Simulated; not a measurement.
## Run report: MnGa$_{7}$As$_{8}$ (charge −1), geometry relaxation (part 1 of 4)

The run: geometry relaxation of MnGa$_{7}$As$_{8}$ (defect cell, 16 atoms in the cell, total charge −1). Method and program: DFT HSE06, scalar-relativistic, plane waves, PAW, spin-polarised (unnamed code).

The structure derives from a Materials Project entry. It belongs to a series of runs on one base structure; here: Mn on a Ga site (a), charge -1, atoms relaxed at the host's cell, started again with a moment of 1 μB. Figures and captions count atoms from 1; the log counts them from 0 in places.

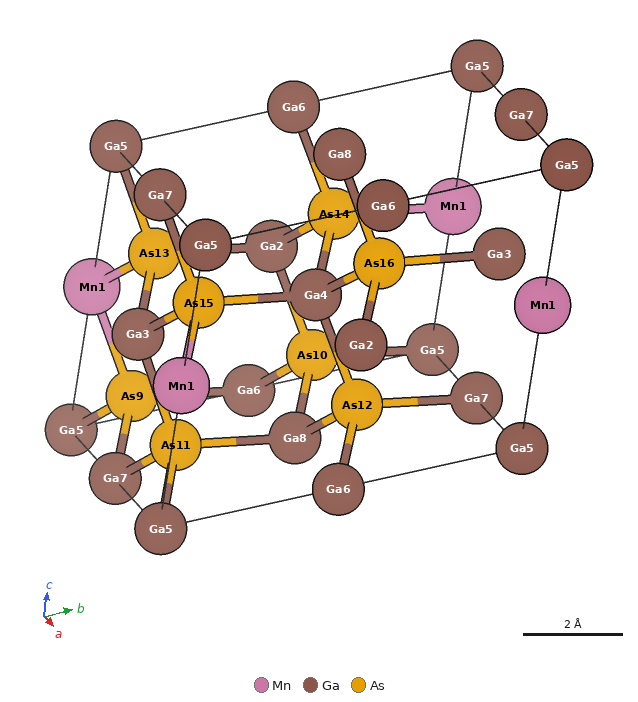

**Figure 1.** The input geometry (ball-and-stick view of the cell of the calculation, seen slightly off an axis; atoms are numbered from 1 in the order of the input). Near neighbours in the crystal (not all of them lie inside the picture): Mn has 4 As at 2.47 Å; Ga has 4 As at 2.43 to 2.49 Å; As has 3 Ga at 2.43 Å and 1 Mn at 2.47 Å; As has 4 Ga at 2.47 to 2.49 Å.

Input
```yaml
crystal:
  lattice:
    - [0.0, 5.6820934217, -5.6820934217]
    - [5.6820934217, 5.6820934217, 0.0]
    - [5.6820934217, 0.0, -5.6820934217]
  atoms:
    - { symbol: Mn, position: [-0.0021143286, 0.0002647157, 0.5022485151], spin: 1.0 }
    - { symbol: Ga, position: [0.0024895211, 0.495964297, 0.5062803625] }
    - { symbol: Ga, position: [0.4938653304, 0.0044753165, 0.5062991143] }
    - { symbol: Ga, position: [0.4940291003, 0.4960244343, 0.5062643715] }
    - { symbol: Ga, position: [0.0023977377, 0.0044934238, 0.9978774189] }
    - { symbol: Ga, position: [0.002483602, 0.4960460166, 0.9977826571] }
    - { symbol: Ga, position: [0.49380684, 0.0045123411, 0.9979918465] }
    - { symbol: Ga, position: [0.4982197563, 0.5003112191, 1.0020318233] }
    - { symbol: As, position: [0.1237203162, 0.1259123539, 0.1252280412] }
    - { symbol: As, position: [0.1216570195, 0.6257829317, 0.1275698962] }
    - { symbol: As, position: [0.6236755636, 0.1237118251, 0.1276091193] }
    - { symbol: As, position: [0.6237692426, 0.625805098, 0.1275660202] }
    - { symbol: As, position: [0.1237686722, 0.1258539621, 0.6277714943] }
    - { symbol: As, position: [0.1238822126, 0.6232533016, 0.6276960991] }
    - { symbol: As, position: [0.6209141516, 0.1259245592, 0.6278938276] }
    - { symbol: As, position: [0.6237690855, 0.6257769138, 0.6254603155] }
  host:
    lattice:
      - [0.0, 2.8410467108, 2.8410467108]
      - [2.8410467108, 0.0, 2.8410467108]
      - [2.8410467108, 2.8410467108, 0.0]
    atoms:
      - { symbol: Ga, position: [0.0, 0.0, 0.0] }
      - { symbol: As, position: [0.75, 0.75, 0.75] }
total_charge: -1
basis:
  ecutwfc: 420
  xc_grid: 2
kpoints:
  mp_grid: { grid: [2, 2, 2], shift: [0.0, 0.0, 0.0] }
hamiltonian:
  xc: hse06
scf:
  occupations: { method: gaussian, width: 0.01 }
output:
  forces: true
  stress: false
  eigenvalues: true
  populations: true
  charged_corrections:
    defect_position: [0.0, 0.0, 0.5]
    epsilon: [[12.5588, 0.0, 0.0], [0.0, 12.5588, 0.0], [0.0, 0.0, 12.5588]]
  write_density: true
  write_potential: true
  elf: true
  volumetric_format: npy
magnetization:
  spin_polarized: true
relax:
  adjacent_minimum: "off"
  f_tol: 0.025
  max_steps: 45
```

Command:
```bash
dft run input.yaml --threads 8 --pin off --max-ram 20480MiB --backend cpu --events-out ev --progress --plain --runs-dir out
```

Output
```
Engine: dft, x86_64-unknown-linux-gnu
Pseudopotentials: kind: paw
Pseudopotential: Mn, paw, valence charge 15, recommended cutoff 420 eV (normal), Mn.paw
Pseudopotential: Ga, paw, valence charge 13, recommended cutoff 420 eV (normal), Ga.paw
Pseudopotential: As, paw, valence charge 15, recommended cutoff 420 eV (normal), As.paw
Functional definition: HSE06
  parameter a = 0.25
  parameter omega = 0.11/bohr
  exchange = pbe_x - a*pbe_x_sr(omega) + a*exact_x_sr(omega)
  correlation = pbe_c
Crystal: 16 atoms, lattice volume = 366.906 Å³
Basis set: ecut = 420 eV, 7239 PW (Γ), exchange–correlation on 108×108×108 points (8 copies of the dense FFT grid, shifted against one another)
Bands: 137, of which v1, the nominal top of the filled ones, is band 114 counted from 1 (113 counted from 0)
Symmetry: 1 space group operations
Space group: P1 (ITA 1), of the structure as read, at distance tolerance 7.2e-5 Å
Magnetic group: BNS 1.1 (UNI 1), of the structure as read, at distance tolerance 7.2e-5 Å
k-points: 8
Non-local potential: Mn, projectors of the file, l = 0: 3, l = 1: 2, l = 2: 3, l = 3: 1
Non-local potential: Ga, projectors of the file, l = 0: 2, l = 1: 2, l = 2: 3, l = 3: 1
Non-local potential: As, projectors of the file, l = 0: 2, l = 1: 2, l = 2: 3, l = 3: 1
PAW form: soft (Blöchl's): semilocal exchange-correlation on the pseudo side does not see the compensation charge
PAW frozen core: Mn, regenerated for the run's functional, and the local potential with it (the file was generated under x = pbe(κ = 0.804, μ = 0.2195149727645171), c = pbe(β = 0.06672455060314922))
PAW frozen core: Ga, regenerated for the run's functional, and the local potential with it (the file was generated under x = pbe(κ = 0.804, μ = 0.2195149727645171), c = pbe(β = 0.06672455060314922))
PAW frozen core: As, regenerated for the run's functional, and the local potential with it (the file was generated under x = pbe(κ = 0.804, μ = 0.2195149727645171), c = pbe(β = 0.06672455060314922))
PAW one-centre angular grid: Mn, 590 points (default); XC on 64 Gauss nodes
PAW one-centre angular grid: Ga, 590 points (default); XC on 64 Gauss nodes
PAW one-centre angular grid: As, 590 points (default); XC on 64 Gauss nodes
Initial density: superposition of atomic densities (chi_scale 0.1, normalization cell, long waves kept (reshape's long-wave potential 0.07 eV rms))
Starting moments: Σ|m| = 1 μB on 1 of 16 sites
Initial wavefunctions: pseudopotential atomic-orbital guess
Functional: x = pbe(κ = 0.804, μ = 0.2195149727645171), c = pbe(β = 0.06672455060314922), warm-up for x = pbe(κ = 0.804, μ = 0.2195149727645171) + 0.25 (exact − pbe) at short range (hse, ω = 0.20786987370883472 Å⁻¹), c = pbe(β = 0.06672455060314922); HSE06 as pw.x's `hse` composes it (authors' and Libxc's form: `xc: wpbeh`)
iter 1 solved again at ethr=8.33e-2 eV; its pass at ethr=1.00e-1 eV (dr2=1.89e2 eV) is discarded
```

The HSE06 relaxation behind this (16 atoms in its input) needed 2.7 min of wall time on 8 threads of Intel Xeon 6975P-C (Granite Rapids), with a peak memory of 8.9 GiB. The machine was shared, so the time is rough. The unnamed code was a development build.
